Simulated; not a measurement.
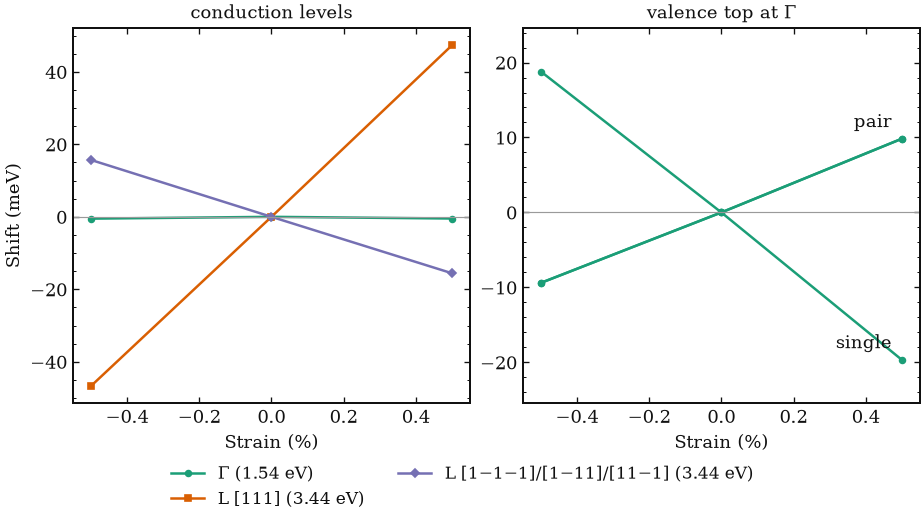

Shifts of the lowest conduction level at the points named, against the centre of the valence top at Γ (unstrained energies in the legend), and the splitting of that top about its centre. Directions are on the cubic axes.

System: zincblende CdS, space group F-43m, 2 atoms in the primitive cell, in a cell relaxed beforehand; cubic a = 5.879 Å. Here equal engineering shears of ±0.5 % are applied in xy, yz and zx, and the atoms are carried along without relaxing. r2SCAN, built-in PAW set, no spin polarisation, no spin-orbit coupling, 8×8×8 k mesh, 500 eV cutoff.

> How fast does each conduction level move?

For each 1 % of strain: 0 meV at Γ, +94 meV at L [111] and −31 meV at L [1−1−1]/[1−11]/[11−1].

> What shear deformation potential follows for the L levels?

For the L levels, with εxy half the engineering shear γ, E[111] − E[others] = (8/3) Ξu εxy = (4/3) Ξu γ. The splitting is +125 meV for γ = 1 %, so Ξu = 9.4 eV, for atoms that aren't relaxed.

> How does the valence top split?

The threefold valence top splits at 58 meV for each 1 % of strain; at positive shear the single level lies below the pair.

The PAW data sets were made with another functional. LDA, GGA and most meta-GGA functionals understate gaps. The usual form of CdS is wurtzite, though both occur. Spin-orbit coupling, left out here, splits this threefold top even without strain.

Time and hardware: 3 timed runs behind this (inputs of 2 atoms) needed 3.5 to 21 s of wall time each, on one thread of Intel Xeon 6975P-C (Granite Rapids). Launch command: `dft run input.yaml --threads 1 --pin off --max-ram 3072MiB --backend cpu --events-out ev --progress --plain --runs-dir out`. The hosts were shared, and the program was a development build.
